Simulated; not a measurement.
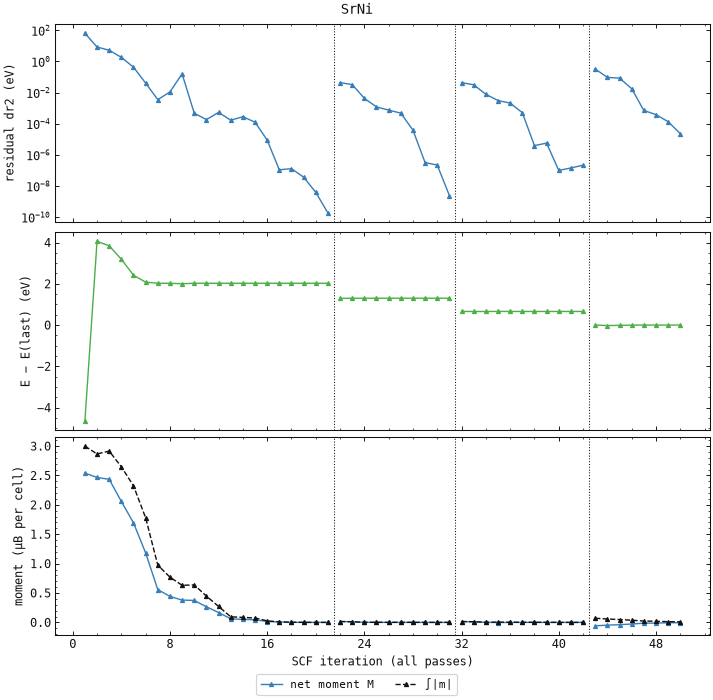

Plot: SCF iterations of a calculation: density residual dr2, Harris–Foulkes energy less its last value, magnetic moments. The run: SrNi (R-3m, 6 atoms in the cell), by the program, DFT PBEsol, scalar-relativistic, plane waves, PAW; cutoff 420 eV, 8×8×8 k-mesh, Gaussian smearing of 0.1 eV, collinear spins. Each stretch between dotted lines is the SCF of one geometry step of a relaxation. dr2 is the charge part; the magnetisation has a residual of its own.

It was still iterating, at step 50, when the time limit ended it. There are 4 passes, of 21, 10, 11 and 8 iterations. In pass 4, the residual is still falling at the last step (down to 2.3 × 10⁻⁵). The residual starts near 60 and ends near 2 × 10⁻⁵ eV. The net moment goes from 2.5 to 0.0 μB per cell, though in an unconverged run this needn't be final.

Time and hardware: the PBEsol cell relaxation behind this (6 atoms in its input) was stopped at its time limit after 12 min of wall time on one thread of Intel Xeon Platinum 8375C (Ice Lake), with a peak memory of 1.6 GiB. The host was shared, and the program was a development build.
